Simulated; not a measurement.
**Si2H3 (doublet): one geometry, many settings at twist about Si1–Si2 = 0.0°**

What do other methods and options give for Si2H3 (doublet) at this geometry, and how long do they take?

Program: an electronic-structure code, Gaussian basis. Level of theory: the settings change from run to run. These are calculated values, not measurements.

16 further runs of the same task are left out: 10 that didn't finish, 6 set aside as unsound or not needed.

### 1 The geometry

The geometry derives from a PBE0/def2-TZVP stationary point (not a proven minimum). One half is turned about the bond named; the halves are rigid.

5 atoms, charge 0, spin multiplicity 2.

Atoms are counted from 1 here; the program's logs count them from 0.

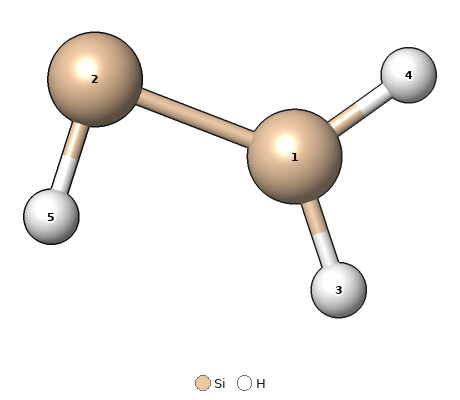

The structure; silicon light orange, hydrogen white; atoms are numbered from 1 in the order of the file.

As a file:

```
Si    0.0000    0.0235    1.0897
Si    0.0000   -0.0769   -1.1897
H     0.0000    1.2166    1.9857
H     0.0000   -1.1800    1.9697
H     0.0000    1.4507   -1.1705
```

### 2 BCCD(T) on UHF/cc-pVDZ

Contents of in.yaml:

```yaml
crystal:
  periodic: [false, false, false]
  atoms:
    - {symbol: Si, position_ang: [0.000000, 0.023519, 1.089742]}
    - {symbol: Si, position_ang: [0.000000, -0.076896, -1.189690]}
    - {symbol: H, position_ang: [0.000000, 1.216633, 1.985750]}
    - {symbol: H, position_ang: [0.000000, -1.180037, 1.969732]}
    - {symbol: H, position_ang: [0.000000, 1.450716, -1.170505]}
basis:
  gaussian: {orbitals: cc-pVDZ}
magnetization: {spin_polarized: true, initial_magnetization: 1}
correlation: {method: bccd_t, electrons: valence, diis_vectors: 2}
```

Launch:

```console
$ dft run in.yaml --threads 1 --pin off --events-out ev --progress --plain --max-ram 2393MiB
```

What it wrote:

```text
Functional definition: HF
  name "HF"
  cite "Fock, Z. Phys. 61, 126 (1930) doi:10.1007/BF01340294"
  parent pbe
  exchange = exact_x
  correlation = 0
497 factors; integrals over basis functions are off by at most 1.3e-3 eV
mean field evaluation 1: about -15768.6809 eV, gradient 7.4e0 eV
mean field evaluation 2: about -15768.6841 eV, gradient 7.4e0 eV
mean field evaluation 4: about -15769.4289 eV, gradient 7.8e-1 eV
mean field evaluation 8: about -15769.4596 eV, gradient 2.4e-2 eV
mean field evaluation 16: about -15769.4253 eV, gradient 7.8e-1 eV
mean field evaluation 32: about -15769.4597 eV, gradient 2.5e-5 eV
mean field evaluation 64: about -15768.1065 eV, gradient 1.1e-2 eV
mean field evaluation 96: about -15766.0456 eV, gradient 4.3e-3 eV
mean field evaluation 128: about -15765.9954 eV, gradient 8.8e-2 eV
mean field evaluation 160: about -15766.9214 eV, gradient 6.3e-3 eV
mean field -15769.45965123 eV, -579.5169532589 hartree, gradient 2.2e-6 eV, S^2 0.765422; 7 other end points of the search recorded, 0 dependent functions left out
determinant -15769.45965123 eV, -579.5169532589 hartree, with singles and doubles -15775.29376632 eV, -579.7313530341 hartree
determinant -15768.10655255 eV, -579.4672277998 hartree, with singles and doubles -15774.26604675 eV, -579.6935850367 hartree
determinant -15766.92140144 eV, -579.4236742996 hartree, with singles and doubles -15772.56466114 eV, -579.6310602685 hartree
determinant -15766.04556728 eV, -579.3914879879 hartree, with singles and doubles -15772.20160349 eV, -579.6177181461 hartree
determinant -15765.99536156 eV, -579.3896429620 hartree, with singles and doubles -15772.38629106 eV, -579.6245052892 hartree
10 core orbitals not correlated: weight in the atoms' cores, before any rotation towards them, 1.000 or more for the frozen orbitals, at most 0.000 for the correlated occupied ones
reference -15769.45965123 eV, -579.5169532589 hartree; 6, 5 occupied and 35, 36 virtual orbitals, 497 factors
second order -4.67128497 eV of doubles, -0.00000000 eV of singles
cycle   1  -5.82824124 eV  change    5.9e-3 eV  update   4.6e-3
cycle   2  -5.82698307 eV  change    1.3e-3 eV  update   1.8e-3
cycle   3  -5.82598805 eV  change    1.0e-3 eV  update   1.2e-3
cycle   4  -5.82603067 eV  change   -4.3e-5 eV  update   5.9e-4
cycle   5  -5.82612297 eV  change   -9.2e-5 eV  update   2.5e-4
cycle   6  -5.82617516 eV  change   -5.2e-5 eV  update   1.2e-4
cycle   7  -5.82618397 eV  change   -8.8e-6 eV  update   5.6e-5
cycle   8  -5.82619380 eV  change   -9.8e-6 eV  update   3.6e-5
cycle   9  -5.82619230 eV  change    1.5e-6 eV  update   1.9e-5
cycle  10  -5.82619013 eV  change    2.2e-6 eV  update   1.3e-5
perturbative correction -0.19471337 eV, -0.0071555843 hartree
Total energy: -15775.48055472 eV, -579.7382173812 hartree
```

Run time: 3.6 s. Hardware: 1 thread of Intel Xeon Platinum 8488C, shared host.

From the report: ⟨S²⟩ of the determinant 0.765 (pure doublet: 0.75); correlation -6.0209 eV; largest double amplitude 0.06.

### 3 CASCI(11,6)/6-31G

Changes to in.yaml since step 2:

```diff
@@ -9,4 +9,4 @@
 basis:
-  gaussian: {orbitals: cc-pVDZ}
-magnetization: {spin_polarized: true, initial_magnetization: 1}
-correlation: {method: bccd_t, electrons: valence, diis_vectors: 2}
+  gaussian: {orbitals: 6-31G}
+magnetization: {spin_polarized: false, initial_magnetization: 1}
+correlation: {active_space: {window: {electrons: 11, orbitals: 6}, fixed_orbitals: true}}
```

The command is unchanged.

What it wrote:

```text
Functional definition: HF
  name "HF"
  cite "Fock, Z. Phys. 61, 126 (1930) doi:10.1007/BF01340294"
  parent pbe
  exchange = exact_x
  correlation = 0
376 factors; integrals over basis functions are off by at most 2.1e-4 eV
mean field evaluation 1: about -15766.2289 eV, gradient 7.9e0 eV
mean field evaluation 2: about -15766.2310 eV, gradient 7.9e0 eV
mean field evaluation 4: about -15766.7015 eV, gradient 8.5e-1 eV
mean field evaluation 8: about -15766.7262 eV, gradient 6.6e-3 eV
mean field evaluation 16: about -15765.5420 eV, gradient 1.9e-1 eV
mean field evaluation 32: about -15765.5423 eV, gradient 2.9e-6 eV
mean field -15766.72624653 eV, -579.4165024890 hartree, gradient 2.6e-6 eV, S^2 0.750000; 3 other end points of the search recorded, 0 dependent functions left out
reference -15766.72624653 eV, -579.4165024890 hartree; 16, 15 occupied and 16, 17 virtual orbitals, 376 factors
state -15766.72624653 eV, -579.4165024890 hartree
Total energy: -15766.72624653 eV, -579.4165024890 hartree
```

Run time: 0.3 s. Hardware: 1 thread of Intel Xeon Platinum 8488C, shared host.

From the report: 1 determinant; active occupations 2.00, 2.00, 2.00, 2.00, 2.00, 1.00. With so small a space the active step adds no correlation: the energy is the mean field's.

### 4 CASSCF(9,7)/6-31G

Changes to in.yaml since step 3:

```diff
@@ -11,2 +11,2 @@
 magnetization: {spin_polarized: false, initial_magnetization: 1}
-correlation: {active_space: {window: {electrons: 11, orbitals: 6}, fixed_orbitals: true}}
+correlation: {active_space: {window: {electrons: 9, orbitals: 7}}}
```

The command is unchanged.

What it wrote:

```text
Functional definition: HF
  name "HF"
  cite "Fock, Z. Phys. 61, 126 (1930) doi:10.1007/BF01340294"
  parent pbe
  exchange = exact_x
  correlation = 0
376 factors; integrals over basis functions are off by at most 2.1e-4 eV
mean field evaluation 1: about -15766.2289 eV, gradient 7.9e0 eV
mean field evaluation 2: about -15766.2310 eV, gradient 7.9e0 eV
mean field evaluation 4: about -15766.7015 eV, gradient 8.5e-1 eV
mean field evaluation 8: about -15766.7262 eV, gradient 6.6e-3 eV
mean field evaluation 16: about -15765.5420 eV, gradient 1.9e-1 eV
mean field evaluation 32: about -15765.5423 eV, gradient 2.9e-6 eV
mean field -15766.72624653 eV, -579.4165024890 hartree, gradient 2.6e-6 eV, S^2 0.750000; 3 other end points of the search recorded, 0 dependent functions left out
reference -15766.72624653 eV, -579.4165024890 hartree; 16, 15 occupied and 16, 17 virtual orbitals, 376 factors
state -15767.65906704 eV, -579.4507830104 hartree
2 active orbitals were swapped for others, from the solution at -15767.64858592 eV, -579.4503978364 hartree to that at -15767.65906704 eV, -579.4507830104 hartree; typed "places" are swapped only where nearly empty or full, and so, without "given_window_search", are "orbital_numbers", "shells" and a window whose orbitals a file names under [Active]
Total energy: -15767.65906704 eV, -579.4507830104 hartree
```

Wall time 3.5 s (1 thread of Intel Xeon Platinum 8488C, shared host).

From the report: 735 determinants; active occupations 2.00, 2.00, 1.97, 1.97, 1.00, 0.03, 0.03.

### 5 CISD/def2-SVP

Changes to in.yaml since step 4:

```diff
@@ -9,4 +9,4 @@
 basis:
-  gaussian: {orbitals: 6-31G}
+  gaussian: {orbitals: def2-SVP, fitting: {mean_field: def2-universal-jkfit}}
 magnetization: {spin_polarized: false, initial_magnetization: 1}
-correlation: {active_space: {window: {electrons: 9, orbitals: 7}}}
+correlation: {active_space: {ras: {orbitals: [5, 1, 35], electrons: 11, max_holes: 2, max_particles: 2}, fixed_orbitals: true}}
```

Launched as before.

What it wrote:

```text
Functional definition: HF
  name "HF"
  cite "Fock, Z. Phys. 61, 126 (1930) doi:10.1007/BF01340294"
  parent pbe
  exchange = exact_x
  correlation = 0
310 factors; integrals over basis functions are off by at most 3.9e-1 eV
mean field evaluation 1: about -15763.6255 eV, gradient 9.9e0 eV
mean field evaluation 2: about -15764.2121 eV, gradient 3.2e0 eV
mean field evaluation 4: about -15764.2985 eV, gradient 4.1e-1 eV
mean field evaluation 8: about -15761.6875 eV, gradient 1.2e1 eV
mean field evaluation 16: about -15763.7748 eV, gradient 7.3e0 eV
mean field -15764.30315160 eV, -579.3274553928 hartree, gradient 2.1e-6 eV, S^2 0.750000; 3 other end points of the search recorded, 0 dependent functions left out
reference -15764.30315160 eV, -579.3274553928 hartree; 16, 15 occupied and 35, 36 virtual orbitals, 310 factors
state -15769.62572958 eV, -579.5230565258 hartree
Total energy: -15769.62572958 eV, -579.5230565258 hartree
```

Run time: 2.1 s. Hardware: 1 thread of Intel Xeon Platinum 8488C, shared host.

From the report: 45,386 determinants.

### 6 CISD/cc-pVDZ

Changes to in.yaml since step 5:

```diff
@@ -9,4 +9,5 @@
 basis:
-  gaussian: {orbitals: def2-SVP, fitting: {mean_field: def2-universal-jkfit}}
+  gaussian: {orbitals: cc-pVDZ}
 magnetization: {spin_polarized: false, initial_magnetization: 1}
 correlation: {active_space: {ras: {orbitals: [5, 1, 35], electrons: 11, max_holes: 2, max_particles: 2}, fixed_orbitals: true}}
+scf: {lower_state_search: off}
```

Launched as before.

What it wrote:

```text
Functional definition: HF
  name "HF"
  cite "Fock, Z. Phys. 61, 126 (1930) doi:10.1007/BF01340294"
  parent pbe
  exchange = exact_x
  correlation = 0
these checks for a lower state are left out or cut short: stability, starts, cluster_reference, orbital_swaps, neighbouring_geometries, increment
497 factors; integrals over basis functions are off by at most 1.3e-3 eV
mean field evaluation 1: about -15768.6832 eV, gradient 9.8e0 eV
mean field evaluation 2: about -15768.6863 eV, gradient 9.8e0 eV
mean field evaluation 4: about -15769.3683 eV, gradient 9.5e-1 eV
mean field evaluation 8: about -15769.3842 eV, gradient 4.2e-3 eV
mean field -15769.38423703 eV, -579.5141818382 hartree, gradient 5.1e-6 eV, S^2 0.750000; 0 other end points of the search recorded, 0 dependent functions left out
reference -15769.38423703 eV, -579.5141818382 hartree; 16, 15 occupied and 35, 36 virtual orbitals, 497 factors
state -15774.76341808 eV, -579.7118630958 hartree
Total energy: -15774.76341808 eV, -579.7118630958 hartree
Checks for a lower state left out: stability, starts, cluster_reference, orbital_swaps, neighbouring_geometries, increment
```

Run time: 2 s. Hardware: 1 thread of Intel Xeon Platinum 8488C, shared host.

From the report: 45,386 determinants.

### 7 CCSD(T) on UHF/cc-pVDZ

Changes to in.yaml since step 6:

```diff
@@ -10,4 +10,4 @@
   gaussian: {orbitals: cc-pVDZ}
-magnetization: {spin_polarized: false, initial_magnetization: 1}
-correlation: {active_space: {ras: {orbitals: [5, 1, 35], electrons: 11, max_holes: 2, max_particles: 2}, fixed_orbitals: true}}
-scf: {lower_state_search: off}
+magnetization: {spin_polarized: true, initial_magnetization: 1}
+correlation: {method: ccsd_t, electrons: valence}
+output: {forces: true}
```

The command is unchanged.

What it wrote:

```text
Functional definition: HF
  name "HF"
  cite "Fock, Z. Phys. 61, 126 (1930) doi:10.1007/BF01340294"
  parent pbe
  exchange = exact_x
  correlation = 0
497 factors; integrals over basis functions are off by at most 1.3e-3 eV
mean field evaluation 1: about -15768.6809 eV, gradient 7.4e0 eV
mean field evaluation 2: about -15768.6841 eV, gradient 7.4e0 eV
mean field evaluation 4: about -15769.4289 eV, gradient 7.8e-1 eV
mean field evaluation 8: about -15769.4596 eV, gradient 2.4e-2 eV
mean field evaluation 16: about -15769.4253 eV, gradient 7.8e-1 eV
mean field evaluation 32: about -15769.4597 eV, gradient 2.5e-5 eV
mean field evaluation 64: about -15768.1065 eV, gradient 1.1e-2 eV
mean field evaluation 96: about -15766.0456 eV, gradient 4.3e-3 eV
mean field evaluation 128: about -15765.9954 eV, gradient 8.8e-2 eV
mean field evaluation 160: about -15766.9214 eV, gradient 6.3e-3 eV
mean field -15769.45965123 eV, -579.5169532589 hartree, gradient 2.2e-6 eV, S^2 0.765422; 7 other end points of the search recorded, 0 dependent functions left out
determinant -15769.45965123 eV, -579.5169532589 hartree, with singles and doubles -15775.29376632 eV, -579.7313530341 hartree
determinant -15768.10655255 eV, -579.4672277998 hartree, with singles and doubles -15774.26604675 eV, -579.6935850367 hartree
determinant -15766.92140144 eV, -579.4236742996 hartree, with singles and doubles -15772.56466114 eV, -579.6310602685 hartree
determinant -15766.04556728 eV, -579.3914879879 hartree, with singles and doubles -15772.20160349 eV, -579.6177181461 hartree
determinant -15765.99536156 eV, -579.3896429620 hartree, with singles and doubles -15772.38629106 eV, -579.6245052892 hartree
10 core orbitals not correlated: weight in the atoms' cores, before any rotation towards them, 1.000 or more for the frozen orbitals, at most 0.000 for the correlated occupied ones
reference -15769.45965123 eV, -579.5169532589 hartree; 6, 5 occupied and 35, 36 virtual orbitals, 497 factors
second order -4.67128497 eV of doubles, -0.00000000 eV of singles
cycle   1  -5.83408574 eV  change    2.9e-5 eV  update   8.0e-4
cycle   2  -5.83407575 eV  change    1.0e-5 eV  update   5.6e-4
cycle   3  -5.83402305 eV  change    5.3e-5 eV  update   2.4e-4
cycle   4  -5.83400849 eV  change    1.5e-5 eV  update   8.8e-5
cycle   5  -5.83409021 eV  change   -8.2e-5 eV  update   2.2e-5
cycle   6  -5.83411999 eV  change   -3.0e-5 eV  update   9.7e-6
cycle   7  -5.83411683 eV  change    3.2e-6 eV  update   4.4e-6
cycle   8  -5.83411200 eV  change    4.8e-6 eV  update   1.7e-6
cycle   9  -5.83411080 eV  change    1.2e-6 eV  update   5.4e-7
cycle  10  -5.83411103 eV  change   -2.4e-7 eV  update   1.9e-7
cycle  11  -5.83411112 eV  change   -8.7e-8 eV  update   6.4e-8
cycle  12  -5.83411115 eV  change   -2.9e-8 eV  update   3.4e-8
cycle  13  -5.83411113 eV  change    1.7e-8 eV  update   2.4e-8
perturbative correction -0.18535553 eV, -0.0068116902 hartree
the calculation of the forces begins
mean field evaluation 192: about -15769.4565 eV, gradient 2.4e-2 eV
Total energy: -15775.47911789 eV, -579.7381645787 hartree
Atom 0 at     0.000000     0.023519     1.089742 Å, force    -0.000000    -0.035198     0.391920 eV/Å
Atom 1 at     0.000000    -0.076896    -1.189690 Å, force    -0.000000    -0.103626    -0.443693 eV/Å
Atom 2 at     0.000000     1.216633     1.985750 Å, force    -0.000000     0.108706     0.046991 eV/Å
Atom 3 at     0.000000    -1.180037     1.969732 Å, force    -0.000000    -0.106861     0.067463 eV/Å
Atom 4 at     0.000000     1.450716    -1.170505 Å, force     0.000000     0.136980    -0.062680 eV/Å
Dipole moment:     0.000000     0.033172     0.189506 e Å
```

Wall time 7.5 s (1 thread of Intel Xeon Platinum 8488C, shared host).

From the report: ⟨S²⟩ of the determinant 0.765 (pure doublet: 0.75); correlation -6.0195 eV; T1 0.018; largest double amplitude 0.06.

### 8 The runs in one table

Where basis and cores are those of an earlier UCCSDT(Q)/cc-pVDZ run (-15775.5304 eV), and the state is the same kind, the miss against it is given.

```csv
level,correlated,functions,energy (eV),from UCCSDT(Q) (meV),time
BCCD(T) on UHF/cc-pVDZ,valence,51,-15775.4806,49.8,3.6 s
"CASCI(11,6)/6-31G",,32,-15766.7262,,0.3 s
"CASSCF(9,7)/6-31G",,32,-15767.6591,,3.5 s
CISD/def2-SVP,outside noble gas,51,-15769.6257,,2.1 s
CISD/cc-pVDZ,outside noble gas,51,-15774.7634,767.0,2 s
CCSD(T) on UHF/cc-pVDZ,valence,51,-15775.4791,51.3,7.5 s
```

### 9 Results

```
quantity                          value
    runs                              6
quickest       CASCI(11,6)/6-31G, 0.3 s
 slowest  CCSD(T) on UHF/cc-pVDZ, 7.5 s
```

What this shows: Total energies in different bases, with other cores or another treatment of relativity can't be set against each other. CCSD(T) on UHF/cc-pVDZ took 25 times as long as CASCI(11,6)/6-31G; the jobs differ in more than the method. Among the correlated runs with a miss given, it spans +50 to +767 meV.
